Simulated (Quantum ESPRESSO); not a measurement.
# ZnSe (Stilleite): functionals and potentials for phonons, part 2 of 6

Aim: how far do the phonons of ZnSe (Stilleite) hang on the functional and the potentials?

Quantum ESPRESSO 7.5; DFT LDA, scalar-relativistic, plane waves, PseudoDojo norm-conserving pseudopotentials.

So far. Step 2 (A probe with smearing): A gap of 1.0 eV opens on this mesh, so the crystal is taken as an insulator; the start stands at -3.5 GPa. Step 4 (Ground state): The cell stands at 0 GPa, close enough for phonons.

## 5. Linear response at Γ

At q = 0 one unit cell holds all displacements; symmetry groups them into irreducible representations that are solved one by one. The response to a field gives ε∞ and the Born charges, which polar modes need.

File ph.in:

```
phonons
 &inputph
    prefix='x',
    outdir='./tmp',
    fildyn='g.dyn',
    tr2_ph=1.0d-18,
    epsil=.true.,
 /
0.000000000000 0.000000000000 0.000000000000
```

Command:

```console
> OMP_NUM_THREADS=1 mpirun -n 4 ph.x -nk 4 -in ph.in > ph.out
```

The log of the run:

```text
[banners, grids, parts of the stress and lines that vanish by symmetry left out]
[banner, memory and clock lines left out]
Program PHONON v.7.5

     ./tmp/x.save/

     IMPORTANT: XC functional enforced from input :
     Exchange-correlation= PW
                           (   1   4   0   0   0   0   0)
     Any further DFT definition will be discarded
     Please, verify this is what you really want

     G-vector sticks info

     Reading collected, re-writing distributed wavefunctions in ./tmp/

     Number and degeneracy of irreps per q-point
       N         xq(1)         xq(2)         xq(3)   N irreps
       1   0.000000000   0.000000000   0.000000000       2
        3   3

     Calculation of q =    0.0000000   0.0000000   0.0000000

     phonons

     bravais-lattice index     =            0
     lattice parameter (alat)  =       7.4383  a.u.
     unit-cell volume          =     291.0069 (a.u.)^3
     number of atoms/cell      =            2
     number of atomic types    =            2
     kinetic-energy cut-off    =      86.0000  Ry
     charge density cut-off    =     344.0000  Ry
     convergence threshold     =      1.0E-18
     beta                      =       0.7000
     number of iterations used =            4
     Exchange-correlation= PW
                           (   1   4   0   0   0   0   0)

     celldm(1)=    7.43828  celldm(2)=    0.00000  celldm(3)=    0.00000
     celldm(4)=    0.00000  celldm(5)=    0.00000  celldm(6)=    0.00000

     crystal axes: (cart. coord. in units of alat)
               a(1) = ( -0.7071  0.0000  0.7071 )
               a(2) = (  0.0000  0.7071  0.7071 )
               a(3) = ( -0.7071  0.7071  0.0000 )

     reciprocal axes: (cart. coord. in units 2 pi/alat)
               b(1) = ( -0.7071 -0.7071  0.7071 )
               b(2) = (  0.7071  0.7071  0.7071 )
               b(3) = ( -0.7071  0.7071 -0.7071 )

     Atoms inside the unit cell:

     Cartesian axes

     site n.  atom      mass           positions (alat units)
        1  Zn     65.3800   tau(    1) = (    0.00000    0.00000    0.00000  )
        2  Se     78.9710   tau(    2) = (   -0.35355    0.35355    0.35355  )

     Computing dynamical matrix for
                    q = (   0.0000000   0.0000000   0.0000000 )

     25 Sym.Ops. (with q -> -q+G )

     G cutoff =  482.1078  (  31283 G-vectors)     FFT grid: ( 45, 45, 45)
     number of k points=    29
                       cart. coord. in units 2pi/alat
        k(    1) = (   0.0000000   0.0000000   0.0000000), wk =   0.0039062
        k(    2) = (  -0.0883883   0.0883883  -0.0883883), wk =   0.0312500
        k(    3) = (  -0.1767767   0.1767767  -0.1767767), wk =   0.0312500
        [... further k-points left out ...]

     PseudoPot. # 1 for Zn read from file:
     ./pseudo/Zn.upf
     Pseudo is Norm-conserving + core correction, Zval = 20.0
     Using radial grid of 1296 points,  6 beta functions with:
                l(1) =   0
                l(2) =   0
                l(3) =   1
                l(4) =   1
                l(5) =   2
                l(6) =   2

     PseudoPot. # 2 for Se read from file:
     ./pseudo/Se.upf
     Pseudo is Norm-conserving + core correction, Zval = 16.0
     Using radial grid of 1198 points,  6 beta functions with:
                l(1) =   0
                l(2) =   0
                l(3) =   1
                l(4) =   1
                l(5) =   2
                l(6) =   2

     Mode symmetry, T_d (-43m)  point group:

     Electric field:
     Dielectric constant
     Born effective charges as d Force / d E

     Atomic displacements:
     There are    2 irreducible representations

     Representation     1      3 modes -  To be done

     Representation     2      3 modes -  To be done

     Alpha used in Ewald sum =   2.8000

     Electric Fields Calculation

      iter #   1   av.it.:   8.7
      thresh= 1.000E-02 alpha_mix =  0.700 |ddv_scf|^2 =  1.339E-07

      iter #   2   av.it.:  16.6
      thresh= 3.659E-05 alpha_mix =  0.700 |ddv_scf|^2 =  1.061E-08

      iter #   3   av.it.:  16.4
      thresh= 1.030E-05 alpha_mix =  0.700 |ddv_scf|^2 =  3.775E-10

      iter #   4   av.it.:  16.5
      thresh= 1.943E-06 alpha_mix =  0.700 |ddv_scf|^2 =  5.371E-12

      iter #   5   av.it.:  16.2
      thresh= 2.318E-07 alpha_mix =  0.700 |ddv_scf|^2 =  1.922E-13

      iter #   6   av.it.:  16.8
      thresh= 4.384E-08 alpha_mix =  0.700 |ddv_scf|^2 =  6.957E-16

      iter #   7   av.it.:  17.0
      thresh= 2.638E-09 alpha_mix =  0.700 |ddv_scf|^2 =  1.915E-17

      iter #   8   av.it.:  17.3
      thresh= 4.376E-10 alpha_mix =  0.700 |ddv_scf|^2 =  5.785E-20

     End of electric fields calculation

          Dielectric constant in cartesian axis

          (       8.347850934       0.000000000      -0.000000000 )
          (       0.000000000       8.347850934      -0.000000000 )
          (      -0.000000000      -0.000000000       8.347850934 )

          Effective charges (d Force / dE) in cartesian axis without acoustic sum rule applied (asr)

           atom    1  Zn    Mean Z*:        1.97893
      Ex  (        1.97893        0.00000       -0.00000 )
      Ey  (       -0.00000        1.97893        0.00000 )
      Ez  (       -0.00000        0.00000        1.97893 )
           atom    2  Se    Mean Z*:       -2.03014
      Ex  (       -2.03014        0.00000        0.00000 )
      Ey  (        0.00000       -2.03014        0.00000 )
      Ez  (       -0.00000        0.00000       -2.03014 )

          Effective charges Sum: Mean:       -0.05121
             -0.05121       -0.00000       -0.00000
              0.00000       -0.05121        0.00000
              0.00000        0.00000       -0.05121

          Effective charges (d Force / dE) in cartesian axis with asr applied:
           atom    1  Zn    Mean Z*:        2.00453
      E*x (        2.00453       -0.00000       -0.00000 )
      E*y (       -0.00000        2.00453        0.00000 )
      E*z (       -0.00000        0.00000        2.00453 )
           atom    2  Se    Mean Z*:       -2.00453
      E*x (       -2.00453        0.00000        0.00000 )
      E*y (        0.00000       -2.00453       -0.00000 )
      E*z (        0.00000       -0.00000       -2.00453 )

     Representation #   1 modes #   1   2   3

     Self-consistent Calculation

      iter #   1   av.it.:  10.3
      thresh= 1.000E-02 alpha_mix =  0.700 |ddv_scf|^2 =  4.903E-06

      iter #   2   av.it.:  16.7
      thresh= 2.214E-04 alpha_mix =  0.700 |ddv_scf|^2 =  1.161E-06

      iter #   3   av.it.:  16.1
      thresh= 1.078E-04 alpha_mix =  0.700 |ddv_scf|^2 =  7.156E-10

      iter #   4   av.it.:  16.4
      thresh= 2.675E-06 alpha_mix =  0.700 |ddv_scf|^2 =  1.051E-11

      iter #   5   av.it.:  16.7
      thresh= 3.242E-07 alpha_mix =  0.700 |ddv_scf|^2 =  3.090E-13

      iter #   6   av.it.:  16.8
      thresh= 5.559E-08 alpha_mix =  0.700 |ddv_scf|^2 =  3.620E-15

[...]
End of self-consistent calculation

     Convergence has been achieved

     Representation #   2 modes #   4   5   6

     Self-consistent Calculation

[...]
iter #   3   av.it.:  16.8
      thresh= 9.214E-05 alpha_mix =  0.700 |ddv_scf|^2 =  2.802E-09

      iter #   4   av.it.:  17.2
      thresh= 5.294E-06 alpha_mix =  0.700 |ddv_scf|^2 =  3.633E-10

      iter #   5   av.it.:  16.9
      thresh= 1.906E-06 alpha_mix =  0.700 |ddv_scf|^2 =  1.662E-12

      iter #   6   av.it.:  17.3
      thresh= 1.289E-07 alpha_mix =  0.700 |ddv_scf|^2 =  7.542E-15

      iter #   7   av.it.:  17.1
      thresh= 8.685E-09 alpha_mix =  0.700 |ddv_scf|^2 =  2.265E-16

      iter #   8   av.it.:  17.6
      thresh= 1.505E-09 alpha_mix =  0.700 |ddv_scf|^2 =  2.106E-18

      iter #   9   av.it.:  17.6
      thresh= 1.451E-10 alpha_mix =  0.700 |ddv_scf|^2 =  6.740E-20

     End of self-consistent calculation

     Convergence has been achieved

     Number of q in the star =    1
     List of q in the star:
          1   0.000000000   0.000000000   0.000000000

          Dielectric constant in cartesian axis

          (       8.347850934       0.000000000      -0.000000000 )
          (       0.000000000       8.347850934      -0.000000000 )
          (      -0.000000000      -0.000000000       8.347850934 )

          Effective charges (d Force / dE) in cartesian axis without acoustic sum rule applied (asr)

           atom    1  Zn    Mean Z*:        1.97893
      Ex  (        1.97893        0.00000       -0.00000 )
      Ey  (       -0.00000        1.97893        0.00000 )
      Ez  (       -0.00000        0.00000        1.97893 )
           atom    2  Se    Mean Z*:       -2.03014
      Ex  (       -2.03014        0.00000        0.00000 )
      Ey  (        0.00000       -2.03014        0.00000 )
      Ez  (       -0.00000        0.00000       -2.03014 )

          Effective charges Sum: Mean:       -0.05121
             -0.05121       -0.00000       -0.00000
              0.00000       -0.05121        0.00000
              0.00000        0.00000       -0.05121

          Effective charges (d Force / dE) in cartesian axis with asr applied:
           atom    1  Zn    Mean Z*:        2.00453
      E*x (        2.00453       -0.00000       -0.00000 )
      E*y (       -0.00000        2.00453        0.00000 )
      E*z (       -0.00000        0.00000        2.00453 )
           atom    2  Se    Mean Z*:       -2.00453
      E*x (       -2.00453        0.00000        0.00000 )
      E*y (        0.00000       -2.00453       -0.00000 )
      E*z (        0.00000       -0.00000       -2.00453 )

     Diagonalizing the dynamical matrix

     q = (    0.000000000   0.000000000   0.000000000 )

 **************************************************************************
     freq (    1) =      -0.047023 [THz] =      -1.568519 [cm-1]
     freq (    2) =      -0.047023 [THz] =      -1.568519 [cm-1]
     freq (    3) =      -0.047023 [THz] =      -1.568519 [cm-1]
     freq (    4) =       6.574390 [THz] =     219.298054 [cm-1]
     freq (    5) =       6.574390 [THz] =     219.298054 [cm-1]
     freq (    6) =       6.574390 [THz] =     219.298054 [cm-1]
 **************************************************************************

     Mode symmetry, T_d (-43m)  point group:

     freq (   1-   3) =         -1.6  [cm-1]   --> T_2  G_15 P_4   I+R
     freq (   4-   6) =        219.3  [cm-1]   --> T_2  G_15 P_4   I+R
```

Run time: 7.7 min. Hardware: 4 MPI ranks of Arm Neoverse V1, shared host; 31 min of CPU time.

Read from the output:

* miss of the charge sum rule: 0.05121 e
* largest acoustic frequency at the zone centre before the sum rule: -1.57 cm⁻¹
* highest optical zone-centre mode (no LO-TO term): 219.3 cm⁻¹
* lowest optical zone-centre mode: 219.3 cm⁻¹
* mean high-frequency dielectric constant: 8.348
* largest Born charge in size (third of the trace): 2.030 e

Born charge (rows field, columns displacement), before the sum rule (e), principal values of the symmetric part by kind of site:

```
atom  atoms with these values    low  middle   high   mean
 Zn1                        1   1.98    1.98   1.98   1.98
 Se2                        1  -2.03   -2.03  -2.03  -2.03
```

In full for Zn1:

```
1.98 0.00 0.00
0.00 1.98 0.00
0.00 0.00 1.98
```

High-frequency dielectric tensor:

```
8.35 0.00 0.00
0.00 8.35 0.00
0.00 0.00 8.35
```

The acoustic modes at Γ come out as far as 1.6 cm⁻¹ from zero, where they should vanish, a small numerical error; the Born charges miss their sum rule by 0.051 e, too much: mesh or cutoff is short for the field response.

## 6. Modes with the sum rule

A rigid shift of the crystal must cost nothing, but grids and finite bases break this; the acoustic sum rule is imposed before the matrix is diagonalised again. With Born charges the intensities follow, and the static dielectric tensor.

File dynmat.in:

```
 &input
    fildyn='g.dyn',
    asr='simple',
    fileig='dynmat.eig',
    lperm=.true.,
 /
```

Command:

```console
> dynmat.x -in dynmat.in > dynmat.out
```

The log of the run:

```text
[banner, memory and clock lines left out]
Program DYNMAT v.7.5

     Reading Dynamical Matrix from file g.dyn
     ...Force constants read
     ...epsilon and Z* read
     A direction for q was not specified:TO-LO splitting will be absent

     Polarizability (A^3 units)
     multiply by 0.289915 for Clausius-Mossotti correction
        25.214891    0.000000   -0.000000
         0.000000   25.214891   -0.000000
        -0.000000   -0.000000   25.214891

     IR activities are in (D/A)^2/amu units

# mode   [cm-1]    [THz]      IR
    1     -0.00   -0.0000    0.0000
    2     -0.00   -0.0000    0.0000
    3      0.00    0.0000    0.0000
    4    219.30    6.5744    2.5918
    5    219.30    6.5744    2.5918
    6    219.30    6.5744    2.5918

Electronic dielectric permittivity tensor (relative, adimensional)
         8.347851    0.000000   -0.000000
         0.000000    8.347851   -0.000000
        -0.000000   -0.000000    8.347851

 ... with zone-center polar mode contributions
        11.013310    0.000000   -0.000000
         0.000000   11.013310   -0.000000
        -0.000000   -0.000000   11.013310
```

It took 0.46 s on 1 thread.

Read from the output:

* mean static dielectric constant: 11.01

Unit eigenvectors of the mass-weighted matrix after the sum rule; no LO-TO term. Modes at Γ, with each element's share of the kinetic energy:

```
mode  frequency (cm⁻¹)  symmetry  Zn %  Se %
   1               0.0  acoustic    45    55
   2               0.0  acoustic    45    55
   3               0.0  acoustic    45    55
   4             219.3        T2    55    45
   5             219.3        T2    55    45
   6             219.3        T2    55    45
```

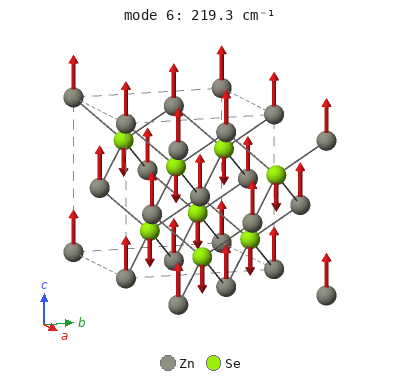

Displacement patterns of mode 6 at Γ; arrows are exaggerated. Bonds to atoms that aren't drawn are left out. 2×1×1 conventional cells are drawn. Some periodic images of atoms are drawn too.

Degenerate modes summed, no LO-TO term. Infrared lines, with heights relative to the strongest:

```
position (cm⁻¹)  lines merged  label  IR intensity, relative
            219             3     T2                     100
```

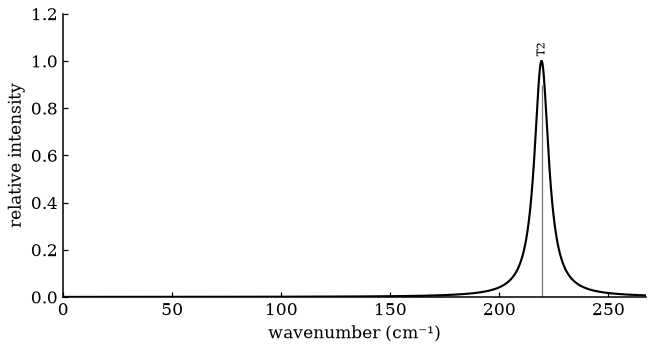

The infrared spectrum, broadened with Lorentzians of width 8 cm⁻¹; bars mark the lines.

Static dielectric tensor (ions relaxed, fixed cell):

```
11.01  0.00  0.00
 0.00 11.01  0.00
 0.00  0.00 11.01
```

The rule moves no optical mode by more than 0.1 cm⁻¹.

## 7. The LO-TO splitting (1 0 0)

A longitudinal polar mode sets up a macroscopic field that stiffens it; the term hangs on the direction from which q goes to zero.

File dynmat.in:

```
 &input
    fildyn='g.dyn',
    asr='simple',
    fileig='dynmat.eig',
    q(1)=1.0,
    q(2)=0.0,
    q(3)=0.0,
 /
```

Command:

```console
> dynmat.x -in dynmat.in > dynmat.out
```

The log of the run:

```text
[banner, memory and clock lines left out]
Program DYNMAT v.7.5

     Reading Dynamical Matrix from file g.dyn
     ...Force constants read
     ...epsilon and Z* read

     Polarizability (A^3 units)
     multiply by 0.289915 for Clausius-Mossotti correction
        25.214891    0.000000   -0.000000
         0.000000   25.214891   -0.000000
        -0.000000   -0.000000   25.214891

     IR activities are in (D/A)^2/amu units

# mode   [cm-1]    [THz]      IR
    1     -0.00   -0.0000    0.0000
    2     -0.00   -0.0000    0.0000
    3      0.00    0.0000    0.0000
    4    219.30    6.5744    2.5918
    5    219.30    6.5744    2.5918
    6    251.89    7.5515    2.5918
```

The job ended after 0.45 s (1 thread).

This step gave:

* highest mode moved by the LO-TO term: 251.9 cm⁻¹

Zone-centre frequencies as printed; negative means imaginary. Modes:

```
mode  frequency (cm⁻¹)
   1                 0
   2                 0
   3                 0
   4             219.3
   5             219.3
   6             251.9
```

The field moves one mode, from 219 to 252 cm⁻¹; the others stay.

## 8. Relaxation, PBE, PseudoDojo NC

Each level has its own equilibrium cell, and frequencies belong to that cell.

The potential files change with the level, under the same file names as before.

This step: DFT PBE, scalar-relativistic, plane waves, PseudoDojo norm-conserving pseudopotentials (Quantum ESPRESSO 7.5).

File relax.in:

```
 &control
    calculation='vc-relax',
    prefix='x',
    outdir='./tmp',
    pseudo_dir='./pseudo',
    tprnfor=.true.,
    tstress=.true.,
    forc_conv_thr=2.0d-05,
    etot_conv_thr=1.0d-07,
    nstep=40,
 /
 &system
    ibrav=0,
    nat=2,
    ntyp=2,
    ecutwfc=103,
    occupations='fixed',
    nbnd=20,
 /
 &electrons
    conv_thr=1.0d-11,
    mixing_beta=0.7,
    electron_maxstep=100,
 /
 &ions
 /
 &cell
    press_conv_thr=0.2,
 /
ATOMIC_SPECIES
 Zn     65.3800  Zn.upf
 Se     78.9710  Se.upf
CELL_PARAMETERS angstrom
    -2.783292649    0.000000000    2.783292649
     0.000000000    2.783292649    2.783292649
    -2.783292649    2.783292649    0.000000000
ATOMIC_POSITIONS crystal
 Zn     0.000000000   0.000000000   0.000000000
 Se     0.250000000   0.250000000   0.250000000
K_POINTS automatic
 8 8 8 0 0 0
```

Command:

```console
> OMP_NUM_THREADS=1 mpirun -n 4 pw.x -nk 4 -in relax.in > relax.out
```

The log of the run:

```text
[banners, grids, parts of the stress and lines that vanish by symmetry left out]
[banner, memory and clock lines left out]
Program PWSCF v.7.5

[...]
kinetic-energy cutoff     =     103.0000  Ry
     charge density cutoff     =     412.0000  Ry
     scf convergence threshold =      1.0E-11
[...]
energy convergence thresh.=      1.0E-07
     force convergence thresh. =      2.0E-05
     press convergence thresh. =      2.0E-01
     Exchange-correlation= PBE
                           (   1   4   3   4   0   0   0)
[...]
24 Sym. Ops. (no inversion) found
[...]
number of k points=    29
[...]
End of self-consistent calculation
[...]
highest occupied, lowest unoccupied level (ev):     9.2354   10.7454
!    total energy              =    -660.65568927 Ry
[...]
convergence has been achieved in  10 iterations
[...]
kinetic-energy cutoff     =     103.0000  Ry
     charge density cutoff     =     412.0000  Ry
     scf convergence threshold =      1.0E-13
[...]
press convergence thresh. =      2.0E-01
     Exchange-correlation= PBE
                           (   1   4   3   4   0   0   0)
[...]
24 Sym. Ops. (no inversion) found
[...]
number of k points=    29
[...]
End of self-consistent calculation
[...]
highest occupied, lowest unoccupied level (ev):     7.8966    9.0582
!    total energy              =    -660.66073144 Ry
[...]
convergence has been achieved in  11 iterations
[...]
atom    1 type  1   force =     0.00000000    0.00000000    0.00000000
     atom    2 type  2   force =    -0.00000000    0.00000000   -0.00000000
     Total force =     0.000000     Total SCF correction =     0.000000
[...]
total   stress  (Ry/bohr**3)                   (kbar)     P=        0.04
[...]
XML data file, charge density, pseudopotentials, collected wavefunctions
```

It took 1.8 min on 4 MPI ranks.

Step by step:

```
step  energy less that of the first step (eV)  largest force (eV/Å)  pressure (GPa)  volume (Å³)
   1                                   0.0000                0.0000            6.12        43.12
   2                                  -0.0412                0.0000            3.65        44.48
   3                                  -0.0645                0.0000            1.31        46.01
   4                                  -0.0684                0.0000            0.12        46.91
   5                                  -0.0685                0.0000            0.01        47.01
   6                                  -0.0685                0.0000            0.00        47.01
   7                                  -0.0686                0.0000            0.00        47.01
```

```
conventional cell, symmetrised  before  after  change
                         a (Å)   5.567  5.729  +2.9 %
                         b (Å)   5.567  5.729  +2.9 %
                         c (Å)   5.567  5.729  +2.9 %
              volume (Å³/atom)   21.56  23.50  +9.0 %
```

The relaxed structure:

```xyz
2
Lattice="-2.8645 0.0000 2.8645 0.0000 2.8645 2.8645 -2.8645 2.8645 0.0000" Properties=species:S:1:pos:R:3 pbc="T T T"
Zn    0.0000    0.0000    0.0000
Se   -1.4322    1.4322    1.4322
```

This step gave:

- volume per atom: 23.50 Å³
- pressure: 0.004 GPa
- gap on the k-mesh: 1.162 eV

The volume changes by +9.0 % from the cell with which this run began.

(Part 2 of 6 ends here.)

[Host names and launcher messages were left out of these logs when they were recorded.]

[Logs are printed without paths, hosts, clocks, repeated set-up lines and the standing remarks that a program may print on its own settings, such as how far it seeks lower states.]

[Hosts, paths, dates, database ids (printed as entryN), source tags and the programs' standing remarks are cut or masked in the printed files.]
